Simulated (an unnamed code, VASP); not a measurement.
# Cross-check of Al22Ge19O71 (glassy 63GeO2-37Al2O3 (mol %)) between VASP and the unnamed code

Aim: how closely do two programs agree when they are given the same cell, functional and k mesh? The cell is taken from a series of runs on this material, whose earlier steps may have relaxed or scaled it; both programs get it as it stands.

Calculated with the unnamed code; plane waves, with VASP 6.6.1 beside it; single point at PBE.

## (1) Starting point

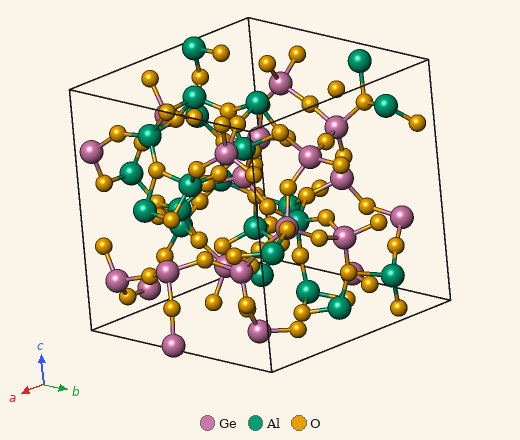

The cell as given, slightly off an axis (germanium pink, aluminium teal, oxygen orange). Bonds to atoms that aren't drawn are left out. Some periodic images of atoms are drawn too.

The cell holds 112 atoms: 19 Ge, 22 Al and 71 O. Its edges and angles: a = 11.365 Å, b = 11.365 Å, c = 11.365 Å, α = 90.0°, β = 90.0°, γ = 90.0°. As first built, before any earlier steps moved the atoms: 112 atoms (19 Ge, 22 Al, 71 O) placed at random at 3.4 g/cm^3, melted at 4000 K for 10 ps at fixed volume with the Morse and Coulomb pair potential with partial charges (Pedone, Malavasi, Menziani, Cormack and Segre, J. Phys. Chem. B 110, 11780 (2006)). Quenched from 4000 K to 300 K at 20 K/ps and fixed volume, held 10 ps at zero pressure.

## (2) the unnamed code: single point, PBE

The unnamed code runs on its default PAW (the set named soft_2) files.

A single point gives forces, pressure and levels at one fixed geometry, so differences don't come from the geometry; what else differs is listed under the comparison.

input.yaml reads:

```yaml
crystal:
  lattice:
    - [11.36488, 0.0, 0.0]
    - [0.0, 11.36488, 0.0]
    - [0.0, 0.0, 11.36488]
  atoms:
    - { symbol: Ge, position: [0.92313, 0.09101, 0.19868] }
    - { symbol: Ge, position: [0.58716, 0.36146, 0.20706] }
    - { symbol: Ge, position: [0.25122, 0.26259, 0.6204] }
    - { symbol: Ge, position: [0.63553, 0.15309, 0.81097] }
    - { symbol: Ge, position: [0.91538, 0.37359, 0.28333] }
    - { symbol: Ge, position: [0.71829, 0.58391, 0.26059] }
    - { symbol: Ge, position: [0.93733, 0.02711, 0.72706] }
    - { symbol: Ge, position: [0.82039, 0.76293, 0.0749] }
    - { symbol: Ge, position: [0.11359, 0.5671, 0.46558] }
    - { symbol: Ge, position: [0.49654, 0.41475, 0.55961] }
    - { symbol: Ge, position: [0.6767, 0.00872, 0.07954] }
    - { symbol: Ge, position: [0.23965, 0.40136, 0.86822] }
    - { symbol: Ge, position: [0.49024, 0.79417, 0.70544] }
    - { symbol: Ge, position: [0.01389, 0.78197, 0.31116] }
    - { symbol: Ge, position: [0.37787, 0.82864, 0.34356] }
    - { symbol: Ge, position: [0.00036, 0.45738, 0.01635] }
    - { symbol: Ge, position: [0.21771, 0.6718, 0.72645] }
    - { symbol: Ge, position: [0.64454, 0.78827, 0.45655] }
    - { symbol: Ge, position: [0.90362, 0.75599, 0.83714] }
    - { symbol: Al, position: [0.62117, 0.66136, 0.94754] }
    - { symbol: Al, position: [0.7308, 0.02489, 0.57579] }
    - { symbol: Al, position: [0.89699, 0.52743, 0.66378] }
    - { symbol: Al, position: [0.97788, 0.34202, 0.54986] }
    - { symbol: Al, position: [0.62973, 0.56883, 0.74256] }
    - { symbol: Al, position: [0.8709, 0.295, 0.82027] }
    - { symbol: Al, position: [0.35864, 0.57349, 0.06848] }
    - { symbol: Al, position: [0.70496, 0.39532, 0.94899] }
    - { symbol: Al, position: [0.31363, 0.09001, 0.43656] }
    - { symbol: Al, position: [0.58869, 0.12986, 0.33586] }
    - { symbol: Al, position: [0.71423, 0.26197, 0.46215] }
[... 76 atom lines left out ...]
    - { symbol: O, position: [0.22614, 0.47736, 0.4114] }
    - { symbol: O, position: [0.98242, 0.82975, 0.4477] }
    - { symbol: O, position: [0.99545, 0.50634, 0.54531] }
    - { symbol: O, position: [0.22468, 0.30531, 0.18313] }
    - { symbol: O, position: [0.07424, 0.09485, 0.17738] }
    - { symbol: O, position: [0.527, 0.84193, 0.38862] }
kpoints:
  mp_grid: { grid: [1, 1, 1] }
hamiltonian:
  xc: pbe
scf:
  occupations: { method: fermi_dirac, width: 0.05 }
output:
  forces: true
  eigenvalues: true
  populations: true
  stress: true
```

Launch:

```bash
$ dft run input.yaml --threads 8 --pin off --max-ram 15872MiB --backend cpu --events-out ev --progress --plain --runs-dir out
```

Numbers of over 12 decimals in the logs are rounded to 6 here.

What it wrote:

```text
Engine: dft, aarch64-unknown-linux-gnu
Pseudopotentials: kind: paw
Pseudopotential: Ge, paw, valence charge 14, recommended cutoff 420 eV (normal), Ge.paw
Pseudopotential: Al, paw, valence charge 3, recommended cutoff 420 eV (normal), Al.paw
Pseudopotential: O, paw, valence charge 6, recommended cutoff 420 eV (normal), O.paw
Functional definition: PBE
  parameter kappa = 0.804
  parameter beta = 0.066725
  exchange = pbe_x(kappa = kappa, mu = beta*pi^2/3)
  correlation = pbe_c(beta = beta)
Crystal: 112 atoms, lattice volume = 1467.894 Å³
Basis set: ecut = 420 eV, 28545 PW (Γ), exchange–correlation on 160×160×160 points (8 copies of the dense FFT grid, shifted against one another)
Bands: 491, of which v1, the nominal top of the filled ones, is band 379 counted from 1 (378 counted from 0)
Symmetry: 1 space group operations
Space group: P1 (ITA 1), of the structure as read, at distance tolerance 1.1e-4 Å
k-points: 1
Non-local potential: Ge, projectors of the file, l = 0: 2, l = 1: 2, l = 2: 3, l = 3: 1
Non-local potential: Al, projectors of the file, l = 0: 2, l = 1: 2, l = 2: 1
Non-local potential: O, projectors of the file, l = 0: 2, l = 1: 2, l = 2: 1
PAW form: soft (Blöchl's): semilocal exchange-correlation on the pseudo side does not see the compensation charge
PAW one-centre angular grid: Ge, 590 points (default); XC on 64 Gauss nodes
PAW one-centre angular grid: Al, 110 points (default); XC on 64 Gauss nodes
PAW one-centre angular grid: O, 110 points (default); XC on 64 Gauss nodes
Initial density: superposition of atomic densities (neutral atoms: chi_scale 0, normalization atom), corrected by the library's trained network
Initial wavefunctions: pseudopotential atomic-orbital guess
Functional: x = pbe(κ = 0.804, μ = 0.219515), c = pbe(β = 0.066725)
SCF iter   1: F=—  HF=-133768.952674 eV  |F-HF|=—  |Δ(HF+E_count)|=         —  Δρ=2.48e-3  dr2=1.16e-1  ethr=1.77e-3  ⟨swp⟩=6.0  Hψ=1870  notcnv=0  defer=88
preconditioner: auto → Resta (q_TF=auto, 2.444 Å⁻¹)  ε∞=2.9  [insulator: Δε(μ)=2.600 eV  Ē_g=19.396 eV  σ=0.050 eV  W_gap=1.00  n_scr=364 (ndim 8)  ℏωp=26.7 eV  f_vac=0.152  D(μ)=0.00/eV (n_scr^D=0)  ε∞_Penn≈2.9]
SCF iter   2: F=—  HF=-133768.955911 eV  |F-HF|=—  |Δ(HF+E_count)|=   3.24e-3  Δρ=1.31e-3  dr2=2.39e-2  ethr=1.53e-5  ⟨swp⟩=2.0  Hψ=739  notcnv=0  defer=100
SCF iter   3: F=—  HF=-133768.959490 eV  |F-HF|=—  |Δ(HF+E_count)|=   3.58e-3  Δρ=5.44e-4  dr2=5.85e-3  ethr=3.16e-6  ⟨swp⟩=2.0  Hψ=597  notcnv=0  defer=100
SCF iter   4: F=—  HF=-133768.959714 eV  |F-HF|=—  |Δ(HF+E_count)|=   2.24e-4  Δρ=1.68e-4  dr2=4.59e-4  ethr=7.72e-7  ⟨swp⟩=2.0  Hψ=627  notcnv=0  defer=100
SCF iter   5: F=—  HF=-133768.959825 eV  |F-HF|=—  |Δ(HF+E_count)|=   1.11e-4  Δρ=1.11e-4  dr2=1.51e-4  ethr=6.05e-8  ⟨swp⟩=2.0  Hψ=759  notcnv=0  defer=100
SCF iter   6: F=—  HF=-133768.959800 eV  |F-HF|=—  |Δ(HF+E_count)|=   2.47e-5  Δρ=2.81e-5  dr2=1.09e-5  ethr=2.00e-8  ⟨swp⟩=2.0  Hψ=759  notcnv=0  defer=100
SCF iter   7: F=—  HF=-133768.957311 eV  |F-HF|=—  |Δ(HF+E_count)|=   2.49e-3  Δρ=1.36e-5  dr2=2.34e-6  ethr=1.44e-9  ⟨swp⟩=2.0  Hψ=765  notcnv=0  defer=100
SCF iter   8: F=—  HF=-133768.957312 eV  |F-HF|=—  |Δ(HF+E_count)|=   1.17e-6  Δρ=5.47e-6  dr2=3.83e-7  ethr=3.09e-10  ⟨swp⟩=2.0  Hψ=765  notcnv=0  defer=100
SCF iter   9: F=-133768.957312 eV  HF=-133768.957312 eV  |F-HF|=5.65e-9  |Δ(HF+E_count)|=   2.85e-7  Δρ=2.10e-6  dr2=5.70e-8  ethr=1.32e-11  ⟨swp⟩=13.0  Hψ=2524  notcnv=0
SCF 1 converged in 9 iterations: F = -133768.957312 eV  dr2 = 5.70e-8
  greatest PAW one-centre occupation: 0.999 electrons in one spin orbital (limit 2), on the Ge atom at site 7 (counted from 0), in its partial waves of l = 2
SCF converged after 9 iterations
Free energy (F): -133768.957312 eV
Harris-Foulkes:  -133768.957312 eV  (|F-HF|=5.65e-9)
Internal energy: -133768.957312 eV  (E = F + TS)
E sigma→0 (E₀):  -133768.957312 eV
Fermi energy:    5.664645 eV
--- Per-component energies (eV) ---
  E_band       = -5323.512989
  E_kinetic    = 15306.634799
  E_local      = -94474.338833  (includes V_loc(G=0)·N_el)
  E_nonlocal   = 11761.280492
  E_hartree    = 39748.321966
  E_xc         = -7562.072720
  E_vxc        = -8571.538194  (∫ρ·V_xc dr)
  E_paw        = -60076.386681  (= ΣΔE_a)
  E_vpaw       = -8842.375528  (= ΣTr[D̂ρ^β])
  E_aug_tail   = 0.186519  (compensation charges beyond the density's cutoff)
  E_ewald      = -38472.582854
  E_smearing   = -0.000000  (= −TS)
  E_closure    = -0.000000  (closes the sum)
  Σ components = -133768.957312   (vs F -133768.957312, Δ=0.00e0)
--- Forces (eV/Å), atoms counted from 1 ---
  atom   1  Ge    -0.14796216     1.20083686    -0.43743370
  atom   2  Ge     0.13512360     0.96379755    -2.12286844
  atom   3  Ge     2.89598383     1.37956217     0.66503520
  atom   4  Ge     0.15159509    -1.59633645     2.53242787
[...]
atom  93  O      0.71220710     0.41876315    -0.17513350
  atom  94  O      0.55934318    -0.93287829    -0.13831844
  atom  95  O      0.43481680     1.69227178    -0.59192525
  atom  96  O     -1.61166168     0.54772089     1.94442047
  atom  97  O      0.42594689    -0.80942566     0.26439930
  atom  98  O     -1.35932761    -0.76686563    -0.75442338
  atom  99  O     -1.22852200     1.91922571    -0.52270132
  atom 100  O     -2.25489088     0.23215046     0.91753233
  atom 101  O     -1.67835261    -0.06331432     1.24236032
  atom 102  O     -0.82173045     0.64877533     0.23703398
  atom 103  O      0.81278994    -1.60152581     1.28396534
  atom 104  O     -1.68460497     2.12352391    -1.79087178
  atom 105  O     -2.73083875     0.96956712    -0.65058799
  atom 106  O      2.40323882    -1.48443259    -2.36036575
  atom 107  O      1.75951449    -0.20102982    -0.10747224
  atom 108  O     -0.72949556     1.07563427     2.03361486
  atom 109  O     -0.99345578    -1.44012994    -0.06082296
  atom 110  O     -0.89259123    -0.07101310     0.46830195
  atom 111  O     -0.59452388    -0.75460181    -0.99969254
  atom 112  O     -1.26421660     1.78664188    -1.61808084
  max |Σ_I F_I| component: 1.48e-4 eV/Å
--- Stress (GPa, compression-positive) ---
       10.622274       0.082963      -0.391878
        0.082961      10.398785      -0.341680
       -0.391867      -0.341666      11.494021
  P = ⅓ Tr σ = 10.8384 GPa (108.384 kbar)
--- Band table (eV) ---
  k-point 0: bands = [... 375 lower, 4.0921, 4.1695, 4.2855, 4.3386, 6.9742, 8.0861, 8.3595, 8.5196, ... 108 higher]
--- Löwdin populations: 112 sites ---
  site symbol       q [e]
     0     Ge     12.3490
     1     Ge     12.3425
     2     Ge     12.3579
     3     Ge     12.3204
     4     Ge     12.3762
     5     Ge     12.3303
     6     Ge     12.3512
     7     Ge     12.4238
     8     Ge     12.3494
     9     Ge     12.3700
    10     Ge     12.3578
    11     Ge     12.3495
    12     Ge     12.3406
    13     Ge     12.3748
    14     Ge     12.3451
    15     Ge     12.3636
    16     Ge     12.3473
    17     Ge     12.3190
    18     Ge     12.3910
    19     Al      1.6433
    20     Al      1.5764
    21     Al      1.5951
    22     Al      1.6547
    23     Al      1.6232
[...]
104      O      6.8051
   105      O      6.7518
   106      O      6.7734
   107      O      6.8063
   108      O      6.7914
   109      O      6.8441
   110      O      6.8011
   111      O      6.7654
  spilling = 0.006272 (of n_electrons = 758.000000)
```

Run time: 13 s. Hardware: 8 threads of Arm Neoverse V2, shared host; peak memory 2.2 GiB.

In the SCF lines HF is the Harris–Foulkes energy and dr2 the Hartree energy of the density residual, in eV; the loop may stop once dr2 is under the threshold and the program's other checks hold. Hψ counts applications of the Hamiltonian.

The run ends at a pressure of 10.84 GPa, with forces up to 5.8 eV/Å.

## (3) VASP: single point, PBE

The same cell, functional, mesh and smearing now go to VASP, with its own data sets and cutoff.

Lines of VASP's logs that name or quote its potential files are left out.

INCAR reads:

```
SYSTEM = Al22Ge19O71
PREC = Accurate
ENCUT = 520
EDIFF = 1E-05
NELM = 100
ISMEAR = -1
SIGMA = 0.05
LREAL = Auto
ALGO = Fast
GGA = PE
NBANDS = 457
LORBIT = 11
LWAVE = .FALSE.
LCHARG = .FALSE.
ISIF = 2
```

POSCAR reads:

```
Al22Ge19O71
1.0
   11.3648800000      0.0000000000      0.0000000000
    0.0000000000     11.3648800000      0.0000000000
    0.0000000000      0.0000000000     11.3648800000
Ge Al O
19 22 71
Direct
    0.9231300000      0.0910100000      0.1986800000
    0.5871600000      0.3614600000      0.2070600000
    0.2512200000      0.2625900000      0.6204000000
    0.6355300000      0.1530900000      0.8109700000
    0.9153800000      0.3735900000      0.2833300000
    0.7182900000      0.5839100000      0.2605900000
    0.9373300000      0.0271100000      0.7270600000
    0.8203900000      0.7629300000      0.0749000000
    0.1135900000      0.5671000000      0.4655800000
    0.4965400000      0.4147500000      0.5596100000
    0.6767000000      0.0087200000      0.0795400000
    0.2396500000      0.4013600000      0.8682200000
    0.4902400000      0.7941700000      0.7054400000
    0.0138900000      0.7819700000      0.3111600000
    0.3778700000      0.8286400000      0.3435600000
    0.0003600000      0.4573800000      0.0163500000
    0.2177100000      0.6718000000      0.7264500000
    0.6445400000      0.7882700000      0.4565500000
    0.9036200000      0.7559900000      0.8371400000
    0.6211700000      0.6613600000      0.9475400000
    0.7308000000      0.0248900000      0.5757900000
    0.8969900000      0.5274300000      0.6637800000
    0.9778800000      0.3420200000      0.5498600000
    0.6297300000      0.5688300000      0.7425600000
    0.8709000000      0.2950000000      0.8202700000
    0.3586400000      0.5734900000      0.0684800000
    0.7049600000      0.3953200000      0.9489900000
    0.3136300000      0.0900100000      0.4365600000
    0.5886900000      0.1298600000      0.3358600000
    0.7142300000      0.2619700000      0.4621500000
[... 76 atom lines left out ...]
    0.2261400000      0.4773600000      0.4114000000
    0.9824200000      0.8297500000      0.4477000000
    0.9954500000      0.5063400000      0.5453100000
    0.2246800000      0.3053100000      0.1831300000
    0.0742400000      0.0948500000      0.1773800000
    0.5270000000      0.8419300000      0.3886200000
```

KPOINTS reads:

```
Automatic mesh
0
Gamma
1 1 1
0 0 0
```

PAW data sets: Ge_d, Al and O (PBE family, release 64).

Launch:

```bash
$ export OMP_NUM_THREADS=5
$ mpirun -np 1 vasp_gam
```

What it wrote:

```text
[banner, memory and clock lines left out]
running    1 mpi-ranks, on    1 nodes
[...]
Offloading initialized ...    1 GPUs detected
[...]
LDA part: xc-table for (Slater+PW92), standard interpolation
 POSCAR, INCAR and KPOINTS ok, starting setup
[...]
entering main loop
       N       E                     dE             d eps       ncg     rms          rms(c)
DAV:   1     0.240295931131E+05    0.24030E+05   -0.24985E+05  1202   0.371E+03
DAV:   2     0.488682560477E+04   -0.19143E+05   -0.18072E+05   946   0.108E+03
DAV:   3    -0.190437280294E+03   -0.50773E+04   -0.47631E+04  1018   0.369E+02
DAV:   4    -0.847925747625E+03   -0.65749E+03   -0.64580E+03  1067   0.154E+02
[...]
RMM:  13    -0.749582665099E+03   -0.27624E-02   -0.41339E-02  1376   0.299E-01    0.228E-01
RMM:  14    -0.749581667941E+03    0.99716E-03   -0.80162E-03  1330   0.154E-01    0.337E-02
RMM:  15    -0.749581933788E+03   -0.26585E-03   -0.29022E-03  1571   0.744E-02    0.313E-02
WARNING in EDDRMM: call to ZHEGV failed, returncode =   6  3    375
RMM:  16    -0.749581978176E+03   -0.44387E-04   -0.71492E-04  1405   0.289E-02    0.116E-02
RMM:  17    -0.749581993042E+03   -0.14867E-04   -0.15777E-04  1257   0.145E-02    0.104E-02
WARNING in EDDRMM: call to ZHEGV failed, returncode =   6  3    309
RMM:  18    -0.749581997039E+03   -0.39968E-05   -0.52751E-05   838   0.932E-03
   1 F= -.74958200E+03 E0= -.74958200E+03  d E =-.426377E-10
```

Parts of OUTCAR (step 3):

```text
  FREE ENERGIE OF THE ION-ELECTRON SYSTEM (eV)
  ---------------------------------------------------
  free  energy   TOTEN  =      -749.5819970392 eV

  energy  without entropy=     -749.5819970391  energy(sigma->0) =     -749.58199704

[... 2 further parts left out ...]
[key lines of the parts left out:]
E-fermi :   3.4619
```

The run ends at a pressure of 10.38 GPa, with forces up to 5.7 eV/Å.

## (4) Comparison

Known differences besides the PAW data sets themselves: the cutoff is 420 eV in the unnamed code and 520 eV in VASP (PREC = Accurate, projectors in real space); VASP leaves aspherical gradient terms in its spheres out (LASPH is not set), the unnamed code keeps them. Total energies have different zeros and are not compared.

Both answers:

```csv
quantity,unnamed code,VASP,difference
pressure (GPa),10.84,10.38,+0.46
gap on the k mesh (eV),2.636,2.607,+0.029
```

Forces on 10 of the 112 atoms, picked by the larger force of the two programs (eV/Å; atoms numbered as in POSCAR):

```
atom        unnamed x, y, z           VASP x, y, z
 Ge3    2.896, 1.380, 0.665    2.722, 1.427, 0.675
 Ge7   2.181, -0.786, 5.264   2.182, -0.768, 5.179
Al22    2.876, 0.742, 2.270    2.951, 0.729, 2.259
Al28   2.928, -1.491, 0.095   2.917, -1.494, 0.124
Al34  1.455, -2.666, -0.687  1.443, -2.659, -0.653
 O60  -4.063, 0.197, -1.810  -3.842, 0.181, -1.753
 O78  -1.129, 0.459, -3.492  -1.090, 0.422, -3.348
 O87   1.499, -2.489, 2.996   1.449, -2.421, 2.910
O104  -1.685, 2.124, -1.791  -1.655, 2.018, -1.721
O106  2.403, -1.484, -2.360  2.346, -1.440, -2.298
```

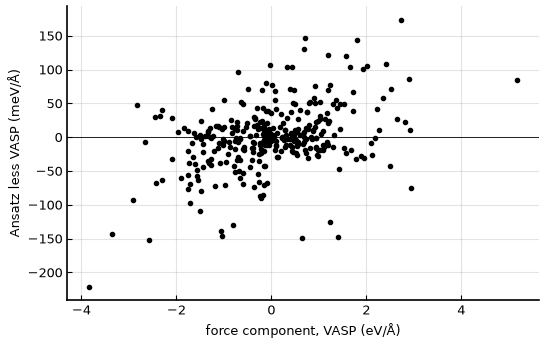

Difference of the force components against their size.

The forces differ by 49 meV/Å r.m.s., which is 4.1 % of the r.m.s. force of 1.19 eV/Å (both taken over all components).

## (5) Summary of results

```
r.m.s. force difference (single point, PBE) : 4.1 % of the r.m.s. force
```

In words: The r.m.s. force difference is 4.1 % of the r.m.s. force (single point, PBE), beyond the 3 % picked in this series as the mark of a large difference. No further run was made for the single point, PBE pair, so its cause stays open. Differences of this kind measure data sets and numerical settings, not the functional's error against experiment.

[Lines on the potential files, build, host, timing and source positions are cut from VASP's logs without a mark.]

[Logs are printed without paths, hosts, clocks, repeated set-up lines and the standing remarks that a program may print on its own settings, such as how far it seeks lower states.]

[Hosts, paths, dates, database ids (printed as entryN), source tags and the programs' standing remarks are cut or masked in the printed files.]
